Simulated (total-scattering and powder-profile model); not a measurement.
# Preferred orientation in the powder pattern of LiCoPO₄

LiCoPO₄ in the orthorhombic space group Pnma; a = 10.216 Å, b = 5.916 Å and c = 4.702 Å. The lines were simulated for Mo Kα₁ and Kα₂ radiation, once for crystallites that point in all directions alike and once for a sample with a preferred orientation. Lines that stand closer than their width are drawn as one, and each pattern is scaled to its own strongest.

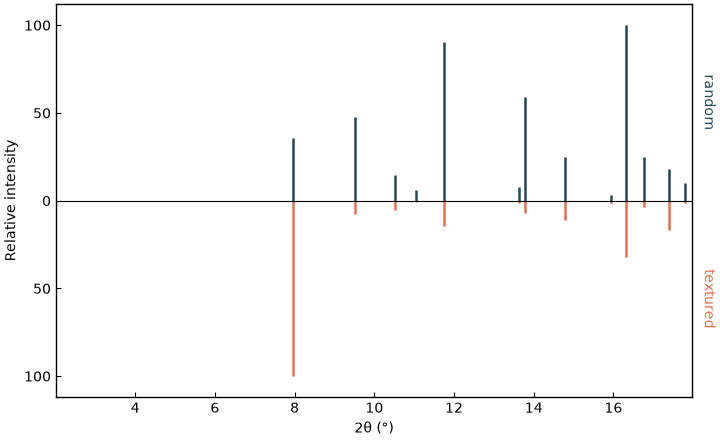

The clearest sign is the peak at 11.8°, (111): 90 % of the strongest in the random powder, 14 % in the textured one. The texture follows the March–Dollase function with parameter 0.5, under 1: crystallites lie mostly with (100) planes parallel to the sample's surface, as plates do, and reflections of planes near to them gain. All lines stay in place. Only the intensities mislead, for instance when they are used to find atomic positions or phase fractions.
